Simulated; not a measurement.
# CdF₂: vibrational heat capacity

CdF₂ in the cubic space group Fm3̄m, a = 5.297 Å. The phonons behind the curve were computed with LDA by linear response on a 4 × 4 × 4 mesh of wavevectors (a plane-wave cutoff of 420 eV and 8 × 8 × 8 k-points), at the computed lattice constants.

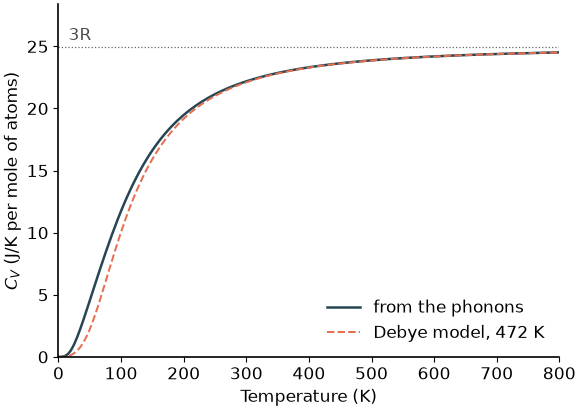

At 300 K the heat capacity is 22.2 J/K per mole of atoms, 89 % of the classical 3R = 24.9. It passes half of the classical value at 106 K. The highest phonon frequency is 414 cm⁻¹, which corresponds to 595 K: far below that temperature the stiffest modes are hardly excited. The dashed line is a Debye model with 472 K, taken from the second moment of the spectrum. It departs most near 60 K, where it is 2.5 J/K lower than the sum over the computed modes. All of this is harmonic, at constant volume.

The run (DFPT phonons, LDA, CdF2, 3 atoms, k-mesh 8×8×8, cutoff 420 eV, q-mesh 4×4×4) took 2.1 min on 4 threads of Arm Neoverse V1, shared host.
